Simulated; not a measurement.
# HBr: geometry relaxation

System: HBr.
Method: RKS PBE0-D4/def2-TZVP.

Figures and captions count atoms from 1; the log counts them from 0 in places.

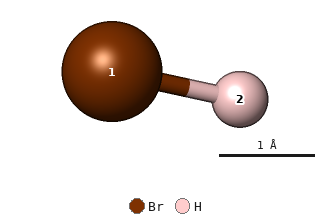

The starting structure (ball-and-stick view, seen at a tilt; atoms are numbered from 1 in the order of the input).

Input file:
```yaml
crystal:
  periodic: [false, false, false]
  atoms:
    - {symbol: Br, position_ang: [2.616489, -1.344042, -1.182943]}
    - {symbol: H, position_ang: [1.508280, -0.843393, -0.361696]}
basis:
  gaussian: {orbitals: def2-TZVP}
hamiltonian: {xc: pbe0, dispersion: d4}
relax: {f_tol: 0.005, max_steps: 200}
```

Machine: 8 threads of Intel Xeon, 31 GiB of memory available, shared host.

Launched with:
```bash
dft run in.yaml --threads 8 --pin off --events-out ev --progress --plain --max-ram 19148MiB
```

Output:
```
Functional definition: PBE0
  name "PBE0"
  cite "Adamo & Barone, J. Chem. Phys. 110, 6158 (1999) doi:10.1063/1.478522"
  cite "Perdew, Burke & Ernzerhof, Phys. Rev. Lett. 77, 3865 (1996) doi:10.1103/PhysRevLett.77.3865"
  parent pbe
  parameter a = 0.25
  parameter kappa = 0.804
  parameter beta = 0.06672455060314922
  exchange = (1 - a)*pbe_x(kappa = kappa, mu = beta*pi^2/3) + a*exact_x
  correlation = pbe_c(beta = beta)
457 factors; their error is unknown
mean field evaluation 1: about -70053.9966 eV, gradient 6.6e0 eV
mean field evaluation 2: about -70054.0590 eV, gradient 3.9e0 eV
mean field evaluation 4: about -70054.1056 eV, gradient 6.6e-2 eV
mean field evaluation 8: about -70054.5463 eV, gradient 6.3e-3 eV
mean field -70054.54632926 eV, -2574.4570929232 hartree, gradient 2.0e-5 eV, S^2 0.000000; 0 other end points of the search recorded, 0 dependent functions left out
the calculation of the forces begins
reference -70054.54634656 eV, -2574.4570935592 hartree; 18, 18 occupied and 36, 36 virtual orbitals, 457 factors
relax step   1: F+E_penalty+E_count = -70054.55186393 eV  Δ(F+E_penalty+E_count) = +0.000e0 eV  max|allowed force component| = 8.199e-1 eV/Å  Δτ_max = 0.0000 Å  (23 SCF iters, accepted)
these checks for a lower state are left out or cut short: starts, cluster_reference, orbital_swaps, neighbouring_geometries, increment
457 factors; their error is unknown
mean field evaluation 16: about -70054.1318 eV, gradient 5.5e-3 eV
mean field -70054.57237460 eV, -2574.4580500720 hartree, gradient 9.4e-6 eV, S^2 0.000000; 0 other end points of the search recorded, 0 dependent functions left out
the calculation of the forces begins
reference -70054.57239188 eV, -2574.4580507071 hartree; 18, 18 occupied and 36, 36 virtual orbitals, 457 factors
relax step   2: F+E_penalty+E_count = -70054.57789578 eV  Δ(F+E_penalty+E_count) = -2.603e-2 eV  max|allowed force component| = 1.088e-1 eV/Å  Δτ_max = 0.0206 Å  (28 SCF iters, accepted)
these checks for a lower state are left out or cut short: starts, cluster_reference, orbital_swaps, neighbouring_geometries, increment
457 factors; their error is unknown
mean field -70054.57278168 eV, -2574.4580650319 hartree, gradient 9.1e-6 eV, S^2 0.000000; 0 other end points of the search recorded, 0 dependent functions left out
the calculation of the forces begins
reference -70054.57279896 eV, -2574.4580656668 hartree; 18, 18 occupied and 36, 36 virtual orbitals, 457 factors
relax step   3: F+E_penalty+E_count = -70054.57830093 eV  Δ(F+E_penalty+E_count) = -4.052e-4 eV  max|allowed force component| = 4.025e-3 eV/Å  Δτ_max = 0.0029 Å  (29 SCF iters, accepted)
457 factors; their error is unknown
mean field evaluation 32: about -70054.1322 eV, gradient 1.2e-4 eV
```

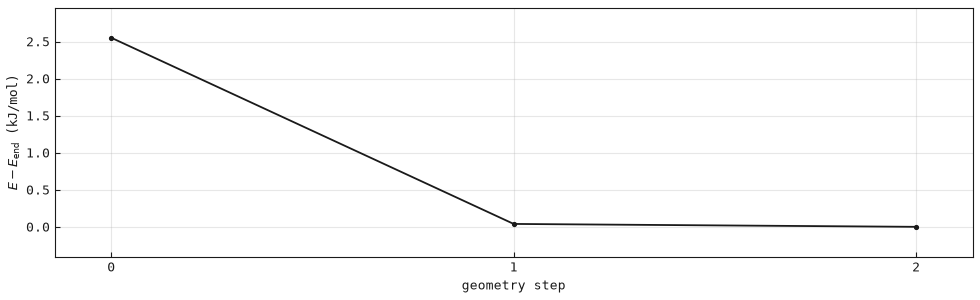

Progress of the relaxation, step by step (the first geometry is step 0 here and step 1 in the log).

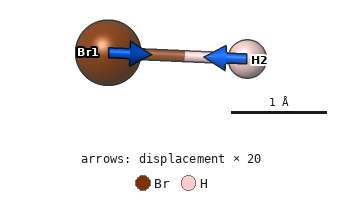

The starting structure with the displacements as blue arrows, magnified 20 times (ball-and-stick view, seen at a tilt). The two geometries are laid on each other by the best rigid fit. The largest moves after the best rigid fit, 0.024 Å, are those of Br1 and H2. By element the largest moves are H 0.024 Å, Br 0.024 Å. Among the contacts that change: Br1–H2 1.467 → 1.420 Å. The energy falls by 2.55 kJ/mol in 2 geometry steps. The largest force component goes from 0.82 to 0.004 eV/Å. (Atoms are counted from 1 in the order of the input.)

```
mean field -70054.57278168 eV, -2574.4580650319 hartree, gradient 9.1e-6 eV, S^2 0.000000; 1 other end points of the search recorded, 0 dependent functions left out
the calculation of the forces begins
reference -70054.57279896 eV, -2574.4580656668 hartree; 18, 18 occupied and 36, 36 virtual orbitals, 457 factors
Total energy: -70054.57831821 eV, -2574.4582684955 hartree
Atom 0 at     2.598725    -1.336017    -1.169779 Å, force     0.004025    -0.001818    -0.002983 eV/Å
Atom 1 at     1.526044    -0.851418    -0.374860 Å, force    -0.004025     0.001818     0.002983 eV/Å
Dipole moment:    -0.149773     0.067662     0.110990 e Å
```

Trajectory as extended XYZ (Å, eV, eV/Å), 3 frames, from step=1 to step=3:
```
2
Properties=species:S:1:pos:R:3:forces:R:3 step=1 energy=-70054.55186
Br    2.6165   -1.3440   -1.1829   -0.8199   0.3704   0.6076
H     1.5083   -0.8434   -0.3617    0.8199  -0.3704  -0.6076
2
Properties=species:S:1:pos:R:3:forces:R:3 step=2 energy=-70054.57790
Br    2.6009   -1.3370   -1.1714   -0.1088   0.0491   0.0806
H     1.5238   -0.8504   -0.3732    0.1088  -0.0491  -0.0806
2
Properties=species:S:1:pos:R:3:forces:R:3 step=3 energy=-70054.57830
Br    2.5987   -1.3360   -1.1698    0.0040  -0.0018  -0.0030
H     1.5260   -0.8514   -0.3749   -0.0040   0.0018   0.0030
```

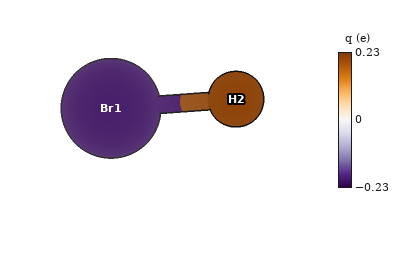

Mulliken charges, as the colour of each atom (ball-and-stick view, seen at a tilt; atoms are numbered from 1 in the order of the input; Mulliken charges depend strongly on the basis). By element: Br −0.21 and H +0.21 e.

Key numbers:

| quantity | value |
| --- | --- |
| outcome | converged |
| total energy | −70054.5783 eV |
| mean-field energy | −70054.5728 eV |
| dispersion energy | −0.0055 eV |
| SCF solution under orbital rotations | stable |
| largest force (length of the vector) at the end | 0.005 eV/Å |
| dipole moment | 0.95 D |
| peak memory | 0.54 GiB |

Time and hardware: the PBE0-D4/def2-TZVP relaxation behind this (2 atoms in its input) needed 0.4 s of wall time on 8 threads of Intel Xeon 6975P-C. The machine was shared with other jobs. The program was a development build.
